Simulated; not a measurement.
**Geometry relaxation of Ge$_{4}$H$_{13}$OF (part 1 of 3)**

System: Ge$_{4}$H$_{13}$OF.
Method: RKS PBE0-D4/def2-SVP.

The input holds or restrains some coordinates. Figures and captions count atoms from 1; the log counts them from 0 in places.

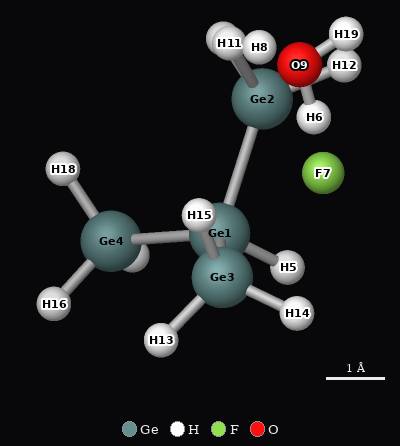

**Figure 1.** The structure as given in the input (ball-and-stick view, seen at a tilt; atoms are numbered from 1 in the order of the input). Sticks mark near contacts. Bond lengths as drawn: Ge–Ge 2.40 to 2.45 Å, Ge–H 1.49 to 1.87 Å and H–O 0.96 to 1.02 Å.

## Input
```yaml
crystal:
  periodic: [false, false, false]
  atoms:
    - {symbol: Ge, position_ang: [-0.982300, -0.146700, -0.955200]}
    - {symbol: Ge, position_ang: [-0.835800, 0.619300, 1.362900]}
    - {symbol: Ge, position_ang: [1.221700, -0.171000, -1.906500]}
    - {symbol: Ge, position_ang: [-2.543900, -1.984100, -0.941300]}
    - {symbol: H, position_ang: [-1.789000, 1.046900, -1.493400]}
    - {symbol: H, position_ang: [2.234500, 1.422800, 0.781100]}
    - {symbol: F, position_ang: [1.028500, 1.607100, -0.093000]}
    - {symbol: H, position_ang: [1.648900, 0.508700, 2.053500]}
    - {symbol: O, position_ang: [2.691100, 1.177500, 1.656200]}
    - {symbol: H, position_ang: [-1.736000, -0.017600, 2.491700]}
    - {symbol: H, position_ang: [0.715100, 0.019600, 2.208200]}
    - {symbol: H, position_ang: [-0.676100, 2.044300, 1.919600]}
    - {symbol: H, position_ang: [1.256200, -1.247700, -2.989400]}
    - {symbol: H, position_ang: [1.604300, 1.103900, -2.578600]}
    - {symbol: H, position_ang: [2.266300, -0.590600, -0.912000]}
    - {symbol: H, position_ang: [-2.346700, -2.996400, -2.036900]}
    - {symbol: H, position_ang: [-3.988000, -1.578000, -1.067300]}
    - {symbol: H, position_ang: [-2.498300, -2.804800, 0.322100]}
    - {symbol: H, position_ang: [2.729400, 1.987000, 2.178300]}
basis:
  gaussian: {orbitals: def2-SVP}
hamiltonian: {xc: pbe0, dispersion: d4}
relax: {f_tol: 0.04, max_steps: 150, escape_saddle: false, constraints: [{distance: [0, 6]}, {distance: [5, 8]}, {distance: [1, 7]}, {distance: [0, 1]}, {distance: [5, 6]}, {distance: [7, 8]}]}
```

Hardware: 4 CPU threads, shared host.

Launch command:
```bash
dft run in.yaml --threads 4 --pin off --events-out ev --progress --plain --max-ram 66560MiB --backend cuda --devices 0, --max-vram 37GiB
```

## Output
```
Functional definition: PBE0
  name "PBE0"
  cite "Adamo & Barone, J. Chem. Phys. 110, 6158 (1999) doi:10.1063/1.478522"
  cite "Perdew, Burke & Ernzerhof, Phys. Rev. Lett. 77, 3865 (1996) doi:10.1103/PhysRevLett.77.3865"
  parent pbe
  parameter a = 0.25
  parameter kappa = 0.804
  parameter beta = 0.06672455060314922
  exchange = (1 - a)*pbe_x(kappa = kappa, mu = beta*pi^2/3) + a*exact_x
  correlation = pbe_c(beta = beta)
2361 factors; integrals over basis functions are off by at most 3.1e-4 eV
mean field evaluation 1: about -230977.0385 eV, gradient 5.5e1 eV
mean field evaluation 2: about -230965.2532 eV, gradient 9.8e1 eV
mean field evaluation 4: about -230981.6627 eV, gradient 5.8e0 eV
mean field evaluation 8: about -230981.7382 eV, gradient 3.7e-1 eV
mean field evaluation 16: about -230981.7385 eV, gradient 4.0e-5 eV
mean field -230981.73845335 eV, -8488.4223231149 hartree, gradient 1.0e-5 eV, S^2 0.000000; 0 other end points of the search recorded, 0 dependent functions left out
the calculation of the forces begins
reference -230981.73849471 eV, -8488.4223246348 hartree; 79, 79 occupied and 142, 142 virtual orbitals, 2361 factors
relax step   1: F+E_penalty+E_count = -230982.18713671 eV  Δ(F+E_penalty+E_count) = +0.000e0 eV  max|allowed force component| = 7.018e-1 eV/Å  Δτ_max = 0.0000 Å  (29 SCF iters, accepted)
  distance Ge 0 - F 6 held at 2.804019 Å   reaction = +2.8356e-1 eV/Å
  distance H 5 - O 8 held at 1.017082 Å   reaction = -5.7044e-1 eV/Å
  distance Ge 1 - H 7 held at 2.581258 Å   reaction = +1.1230e0 eV/Å
  distance Ge 0 - Ge 1 held at 2.445773 Å   reaction = -7.3494e-2 eV/Å
  distance H 5 - F 6 held at 1.500818 Å   reaction = +9.4047e-1 eV/Å
  distance H 7 - O 8 held at 1.300508 Å   reaction = +1.5200e0 eV/Å
these checks for a lower state are left out or cut short: starts, cluster_reference, orbital_swaps, neighbouring_geometries, increment
2361 factors; integrals over basis functions are off by at most 3.8e-4 eV
mean field -230982.02865711 eV, -8488.4329879067 hartree, gradient 1.3e-5 eV, S^2 0.000000; 0 other end points of the search recorded, 0 dependent functions left out
[... from here on the field's lines of each further geometry are left out, up to the last ...]
relax step   2: F+E_penalty+E_count = -230982.47094382 eV  Δ(F+E_penalty+E_count) = -2.838e-1 eV  max|allowed force component| = 3.596e-1 eV/Å  Δτ_max = 0.1981 Å  (30 SCF iters, accepted)
relax step   3: F+E_penalty+E_count = -230982.52214896 eV  Δ(F+E_penalty+E_count) = -5.121e-2 eV  max|allowed force component| = 2.085e-1 eV/Å  Δτ_max = 0.0682 Å  (31 SCF iters, accepted)
relax step   4: F+E_penalty+E_count = -230982.56010090 eV  Δ(F+E_penalty+E_count) = -3.795e-2 eV  max|allowed force component| = 2.663e-1 eV/Å  Δτ_max = 0.0871 Å  (31 SCF iters, accepted)
relax step   5: F+E_penalty+E_count = -230982.62402904 eV  Δ(F+E_penalty+E_count) = -6.393e-2 eV  max|allowed force component| = 5.016e-1 eV/Å  Δτ_max = 0.1940 Å  (31 SCF iters, accepted)
relax step   6: F+E_penalty+E_count = -230982.63804630 eV  Δ(F+E_penalty+E_count) = -1.402e-2 eV  max|allowed force component| = 6.298e-1 eV/Å  Δτ_max = 0.1882 Å  (30 SCF iters, accepted)
relax step   7: F+E_penalty+E_count = -230982.69849124 eV  Δ(F+E_penalty+E_count) = -6.044e-2 eV  max|allowed force component| = 2.053e-1 eV/Å  Δτ_max = 0.2000 Å  (30 SCF iters, accepted)
relax step   8: F+E_penalty+E_count = -230982.72313802 eV  Δ(F+E_penalty+E_count) = -2.465e-2 eV  max|allowed force component| = 1.922e-1 eV/Å  Δτ_max = 0.1143 Å  (30 SCF iters, accepted)
relax step   9: F+E_penalty+E_count = -230982.73482756 eV  Δ(F+E_penalty+E_count) = -1.169e-2 eV  max|allowed force component| = 2.568e-1 eV/Å  Δτ_max = 0.1149 Å  (29 SCF iters, accepted)
relax step  10: F+E_penalty+E_count = -230982.75588214 eV  Δ(F+E_penalty+E_count) = -2.105e-2 eV  max|allowed force component| = 5.495e-1 eV/Å  Δτ_max = 0.1908 Å  (29 SCF iters, accepted)
relax step  11: F+E_penalty+E_count = -230982.78694852 eV  Δ(F+E_penalty+E_count) = -3.107e-2 eV  max|allowed force component| = 7.411e-1 eV/Å  Δτ_max = 0.1948 Å  (29 SCF iters, accepted)
relax step  12: F+E_penalty+E_count = -230982.82664902 eV  Δ(F+E_penalty+E_count) = -3.970e-2 eV  max|allowed force component| = 7.237e-1 eV/Å  Δτ_max = 0.1947 Å  (29 SCF iters, accepted)
relax step  13: F+E_penalty+E_count = -230982.87253065 eV  Δ(F+E_penalty+E_count) = -4.588e-2 eV  max|allowed force component| = 6.852e-1 eV/Å  Δτ_max = 0.1902 Å  (29 SCF iters, accepted)
relax step  14: F+E_penalty+E_count = -230982.91278007 eV  Δ(F+E_penalty+E_count) = -4.025e-2 eV  max|allowed force component| = 5.673e-1 eV/Å  Δτ_max = 0.1929 Å  (30 SCF iters, accepted)
relax step  15: F+E_penalty+E_count = -230982.93579917 eV  Δ(F+E_penalty+E_count) = -2.302e-2 eV  max|allowed force component| = 4.928e-1 eV/Å  Δτ_max = 0.1985 Å  (29 SCF iters, accepted)
relax step  16: F+E_penalty+E_count = -230982.95634473 eV  Δ(F+E_penalty+E_count) = -2.055e-2 eV  max|allowed force component| = 1.503e-1 eV/Å  Δτ_max = 0.1314 Å  (29 SCF iters, accepted)
relax step  17: F+E_penalty+E_count = -230982.96507320 eV  Δ(F+E_penalty+E_count) = -8.728e-3 eV  max|allowed force component| = 7.122e-2 eV/Å  Δτ_max = 0.0958 Å  (29 SCF iters, accepted)
relax step  18: F+E_penalty+E_count = -230982.96951519 eV  Δ(F+E_penalty+E_count) = -4.442e-3 eV  max|allowed force component| = 1.908e-2 eV/Å  Δτ_max = 0.0795 Å  (29 SCF iters, accepted)
relax step  19: F+E_penalty+E_count = -230982.97163682 eV  Δ(F+E_penalty+E_count) = -2.122e-3 eV  max|allowed force component| = 1.484e-1 eV/Å  Δτ_max = 0.1641 Å  (29 SCF iters, accepted)
relax step  20: F+E_penalty+E_count = -230982.97294364 eV  Δ(F+E_penalty+E_count) = -1.307e-3 eV  max|allowed force component| = 7.257e-2 eV/Å  Δτ_max = 0.0138 Å  (31 SCF iters, accepted)
relax step  21: F+E_penalty+E_count = -230982.97461997 eV  Δ(F+E_penalty+E_count) = -1.676e-3 eV  max|allowed force component| = 1.031e-2 eV/Å  Δτ_max = 0.0468 Å  (30 SCF iters, accepted)
relax step  22: F+E_penalty+E_count = -230982.97550394 eV  Δ(F+E_penalty+E_count) = -8.840e-4 eV  max|allowed force component| = 1.157e-1 eV/Å  Δτ_max = 0.1021 Å  (29 SCF iters, accepted)
relax step  23: F+E_penalty+E_count = -230982.97572194 eV  Δ(F+E_penalty+E_count) = -2.180e-4 eV  max|allowed force component| = 1.246e-1 eV/Å  Δτ_max = 0.0329 Å  (30 SCF iters, accepted)
relax step  24: F+E_penalty+E_count = -230982.97633012 eV  Δ(F+E_penalty+E_count) = -6.082e-4 eV  max|allowed force component| = 8.776e-2 eV/Å  Δτ_max = 0.0131 Å  (24 SCF iters, accepted)
relax step  25: F+E_penalty+E_count = -230982.97687848 eV  Δ(F+E_penalty+E_count) = -5.484e-4 eV  max|allowed force component| = 4.040e-2 eV/Å  Δτ_max = 0.0317 Å  (30 SCF iters, accepted)
relax step  26: F+E_penalty+E_count = -230982.97726934 eV  Δ(F+E_penalty+E_count) = -3.909e-4 eV  max|allowed force component| = 1.834e-2 eV/Å  Δτ_max = 0.0502 Å  (29 SCF iters, accepted)
the calculation of the forces begins
reference -230982.55281781 eV, -8488.4522504569 hartree; 79, 79 occupied and 142, 142 virtual orbitals, 2361 factors
relax step  27: F+E_penalty+E_count = -230982.97742733 eV  Δ(F+E_penalty+E_count) = -1.580e-4 eV  max|allowed force component| = 1.990e-2 eV/Å  Δτ_max = 0.0409 Å  (30 SCF iters, accepted)
```

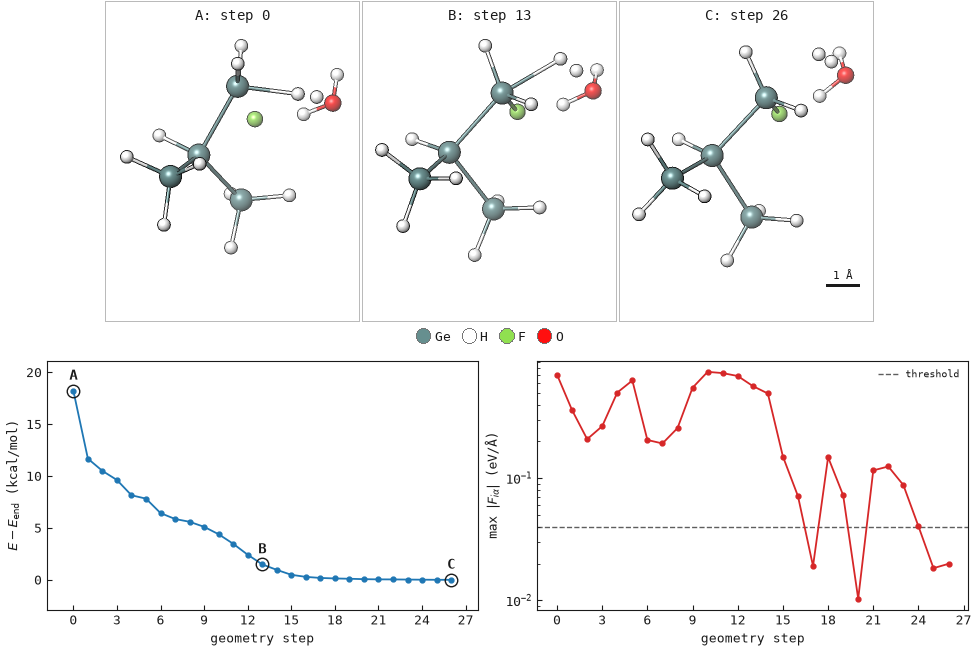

**Figure 2.** Frames of the restrained relaxation (ball-and-stick view, seen at a tilt) above the curves, on which the letters mark them (the first geometry is step 0 here and step 1 in the log).

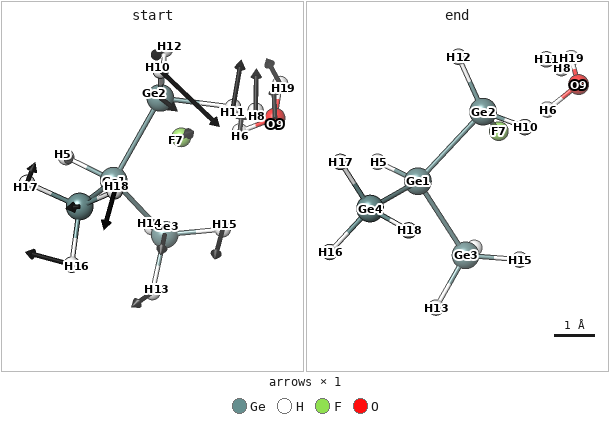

**Figure 3.** Before (left) and after (right) the restrained relaxation, at one scale (ball-and-stick view, seen at a tilt). The black arrows give the displacements, at true length. After 26 geometry steps the energy has fallen by 18.2 kcal/mol. The largest force component goes from 0.7 to 0.02 eV/Å. The largest move after the best rigid fit is that of H10, 2.13 Å. By element the largest moves are H 2.13 Å, O 0.95 Å, Ge 0.77 Å, F 0.62 Å. Among the contacts that change: Ge2–F7 2.563 → 1.843 Å, Ge2–H11 1.865 → 2.130 Å, Ge3–H14 1.491 → 1.539 Å, Ge2–H10 1.578 → 1.534 Å. New bonds form: Ge2–F7 (2.56 → 1.84 Å). Among the angles that change: H10–Ge2–H12 100.0° → 117.6°, Ge1–Ge2–H12 129.7° → 113.0°, Ge3–Ge1–Ge4 126.1° → 110.0°. (Atoms are counted from 1 in the order of the input.)

```
  distance Ge 0 - F 6 held at 2.804019 Å   reaction = -5.5448e-1 eV/Å
  distance H 5 - O 8 held at 1.017082 Å   reaction = +7.8244e-1 eV/Å
  distance Ge 1 - H 7 held at 2.581258 Å   reaction = -2.8084e-1 eV/Å
  distance Ge 0 - Ge 1 held at 2.445773 Å   reaction = +2.7563e-1 eV/Å
  distance H 5 - F 6 held at 1.500818 Å   reaction = -3.4837e-1 eV/Å
  distance H 7 - O 8 held at 1.300508 Å   reaction = -1.8660e0 eV/Å
2361 factors; integrals over basis functions are off by at most 4.2e-4 eV
mean field -230982.55277535 eV, -8488.4522488966 hartree, gradient 1.2e-5 eV, S^2 0.000000; 1 other end points of the search recorded, 0 dependent functions left out
the calculation of the forces begins
reference -230982.55281781 eV, -8488.4522504569 hartree; 79, 79 occupied and 142, 142 virtual orbitals, 2361 factors
Total energy: -230982.97746979 eV, -8488.4678561292 hartree
Atom 0 at    -0.986250    -0.142199    -0.983654 Å, force    -0.322058    -0.220609    -0.027329 eV/Å
Atom 1 at    -0.335749     0.375596     1.316464 Å, force    -0.260793    -0.179363    -0.421830 eV/Å
Atom 2 at     1.025801    -0.942510    -2.077831 Å, force     0.004007    -0.003121     0.003693 eV/Å
Atom 3 at    -2.778551    -1.760431    -1.251485 Å, force    -0.015254     0.001114    -0.000247 eV/Å
Atom 4 at    -1.425344     1.178089    -1.657999 Å, force    -0.000715    -0.008977     0.004139 eV/Å
Atom 5 at     2.188416     1.780218     1.178090 Å, force     0.602536     0.282391     0.865880 eV/Å
Atom 6 at     1.020763     1.233397     0.409958 Å, force     0.108963     0.133701     0.117183 eV/Å
Atom 7 at     1.564022     1.511120     2.644753 Å, force    -1.322437    -0.557213     0.977801 eV/Å
Atom 8 at     2.629266     1.987788     2.070851 Å, force     1.178538     0.536212    -1.511704 eV/Å
Atom 9 at     0.109111    -0.879885     2.077961 Å, force    -0.004715    -0.003206    -0.001560 eV/Å
Atom 10 at     0.784526     1.163831     2.947266 Å, force     0.018619     0.010733    -0.006938 eV/Å
Atom 11 at    -1.316449     1.323972     2.018769 Å, force     0.001055     0.006502     0.003886 eV/Å
Atom 12 at     0.697939    -1.782453    -3.329343 Å, force    -0.000990     0.001800     0.001896 eV/Å
Atom 13 at     1.923447     0.235615    -2.495260 Å, force     0.001273    -0.001228    -0.001577 eV/Å
Atom 14 at     1.812819    -1.835970    -1.097258 Å, force    -0.003174     0.004449    -0.006449 eV/Å
Atom 15 at    -3.109246    -1.989093    -2.740795 Å, force     0.004397     0.002162     0.019137 eV/Å
Atom 16 at    -4.064981    -1.293154    -0.537046 Å, force     0.014662    -0.010596    -0.010566 eV/Å
Atom 17 at    -2.361320    -3.114741    -0.639715 Å, force    -0.004243     0.018195    -0.007197 eV/Å
Atom 18 at     2.621679     2.951010     2.146273 Å, force     0.000330    -0.012946     0.001781 eV/Å
Dipole moment:     0.059041     0.426469     0.203414 e Å
```

## Trajectory as extended XYZ (Å, eV, eV/Å), 27 frames, from step=1 to step=27
```
19
Properties=species:S:1:pos:R:3:forces:R:3 step=1 energy=-230982.18714
Ge   -0.9823   -0.1467   -0.9552   -0.1666   0.4514   0.4278
Ge   -0.8358    0.6193    1.3629    1.3023  -0.0807   0.8601
Ge    1.2217   -0.1710   -1.9065   -0.0911  -0.2082   0.1832
Ge   -2.5439   -1.9841   -0.9413    0.1135  -0.1511  -0.0296
H    -1.7890    1.0469   -1.4934   -0.0491   0.1231  -0.1599
H     2.2345    1.4228    0.7811   -1.1049   0.4001  -0.8646
F     1.0285    1.6071   -0.0930    0.5219  -0.2142   0.5338
H     1.6489    0.5087    2.0535    0.4216   0.6539  -0.5370
O     2.6911    1.1775    1.6562   -0.7093  -1.2669   0.8101
H    -1.7360   -0.0176    2.4917    0.1217  -0.2054  -0.2941
H     0.7151    0.0196    2.2082   -0.2755   0.2539  -0.4105
H    -0.6761    2.0443    1.9196   -0.1521   0.1766  -0.3430
H     1.2562   -1.2477   -2.9894   -0.1247  -0.4249  -0.3635
H     1.6043    1.1039   -2.5786    0.0308   0.7018  -0.3509
H     2.2663   -0.5906   -0.9120    0.3751  -0.2593   0.4904
H    -2.3467   -2.9964   -2.0369    0.2836  -0.3509  -0.6245
H    -3.9880   -1.5780   -1.0673   -0.5932   0.4801  -0.0577
H    -2.4983   -2.8048    0.3221    0.2057  -0.2228   0.6687
H     2.7294    1.9870    2.1783   -0.1099   0.1433   0.0610
19
Properties=species:S:1:pos:R:3:forces:R:3 step=2 energy=-230982.47094
Ge   -1.0414   -0.0917   -0.9167    0.1818   0.0709   0.1718
Ge   -0.7884    0.6608    1.3967    0.8235  -0.0129  -0.0303
Ge    1.2016   -0.1972   -1.8657   -0.3402  -0.0617  -0.0201
Ge   -2.5290   -2.0368   -0.9418    0.0557   0.2469   0.0264
H    -1.8215    1.0931   -1.5343    0.0165  -0.0371  -0.0352
H     2.2112    1.4529    0.8234   -1.1332   0.3211  -1.0764
F     1.0041    1.6205   -0.0525    0.6584  -0.0933   0.7423
H     1.7001    0.4419    2.0465    0.6115   1.0682  -0.7799
O     2.7186    1.1469    1.6501   -0.8061  -1.0937   1.1279
H    -1.6851   -0.1214    2.4329    0.2465   0.1635  -0.0322
H     0.7186    0.0631    2.0887   -0.2892   0.0672  -0.0196
H    -0.7543    2.1660    1.7842   -0.1229  -0.3596  -0.0081
H     1.1744   -1.2982   -2.9640    0.0159  -0.0559  -0.0235
H     1.5232    1.1233   -2.5584    0.0879   0.0640  -0.0549
H     2.2466   -0.6439   -0.8412    0.0755  -0.0431   0.0770
H    -2.2533   -3.0065   -2.1048    0.0146   0.0139  -0.0028
H    -3.9662   -1.4908   -1.0669   -0.0437  -0.1110   0.0110
H    -2.4064   -2.8028    0.3897   -0.0098  -0.0388  -0.0113
H     2.7472    1.9211    2.2342   -0.0427  -0.1088  -0.0620
```

Run time: the PBE0-D4/def2-SVP run behind this (19 atoms in its input) needed 57 s of wall time on one NVIDIA H100 GPU, with 4 threads of AMD EPYC 7R13. The machine and GPU were shared with other jobs. The program was a development build.
